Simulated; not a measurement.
This input was run:

```
crystal:
  lattice:
    - [0.0, 4.1566627025, 4.1566627025]
    - [4.1566627025, 0.0, 4.1566627025]
    - [4.1566627025, 4.1566627025, 0.0]
  atoms:
    - { symbol: Ga, position: [0.0, 0.0, 0.0] }
    - { symbol: Bi, position: [0.25, 0.25, 0.25] }
    - { symbol: Se, position: [0.625757701, 0.625757701, 0.1227268969] }
    - { symbol: Se, position: [0.625757701, 0.1227268969, 0.625757701] }
    - { symbol: Se, position: [0.1227268969, 0.625757701, 0.625757701] }
    - { symbol: Se, position: [0.625757701, 0.625757701, 0.625757701] }
basis:
  ecutwfc: 420
kpoints:
  mp_grid: { grid: [8, 8, 8] }
  band_path:
    path:
      - [[0.0, 0.0, 0.0], [-0.5, -0.5, 0.0], [-0.375, -0.375, 0.25]]
      - [[-0.375, 0.0, 0.375], [0.0, 0.0, 0.0], [0.0, 0.0, 0.5], [-0.5, -0.25, 0.25], [-0.5, -0.5, 0.0]]
    npoints: 14
hamiltonian:
  xc: pbe
scf:
  occupations: { method: gaussian, width: 0.1 }
  n_extra_bands: 15
output:
  forces: true
  stress: true
  eigenvalues: true
  populations: true
  dos: { projected: true, de: 0.02, nscf_kmesh: { grid: [10, 10, 10] } }
  bader: true
  write_density: true
  write_potential: true
  elf: true
  volumetric_format: npy
```

Command:
```bash
dft run input.yaml --threads 1 --pin off --max-ram 2560MiB --backend cpu --events-out ev --progress --plain --runs-dir out
```

What does the calculation give for the electronic structure? The path is Γ–X–U|K–Γ–L–W–X.

A metal: bands cross the Fermi level along this path. The last band that the electron count would fill rises to 0.91 eV above the Fermi level at Γ, leaving holes there, and the next band dips to 0.28 eV below it between K and Γ, holding electrons: an overlap of 1.19 eV. At Γ the nearest levels lie 1.34 eV below and 0.91 eV above the Fermi level. The density of states at the Fermi level isn't well fixed here: it changes fast, and within 0.3 eV it runs from 3.2 to 8.1 per eV and cell.

The structure is an invented one, so it need not be a known or stable phase. Spin-orbit coupling is left out, which matters for Bi.

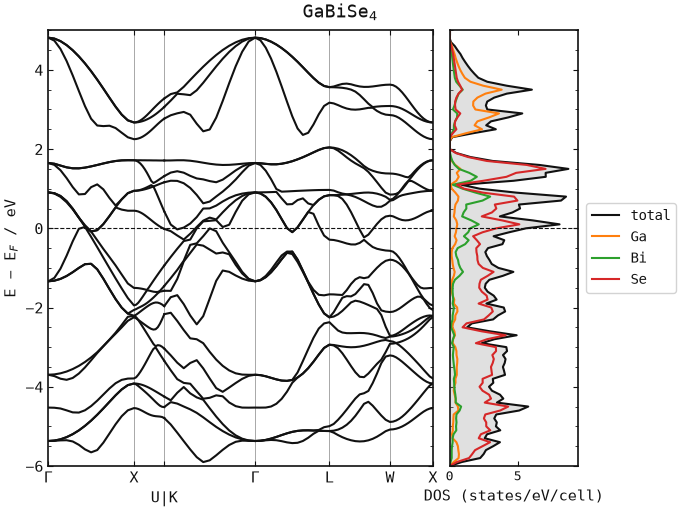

Band structure and density of states. Energies are counted from the Fermi level. The partial curves are projected on Löwdin-orthogonalised atomic shells.

The PBE single point behind this (6 atoms in its input) needed 3.1 min on one thread of AMD EPYC (Zen 3), with a peak memory of 0.73 GiB. The host was shared, so the time is rough. The program was a development build.
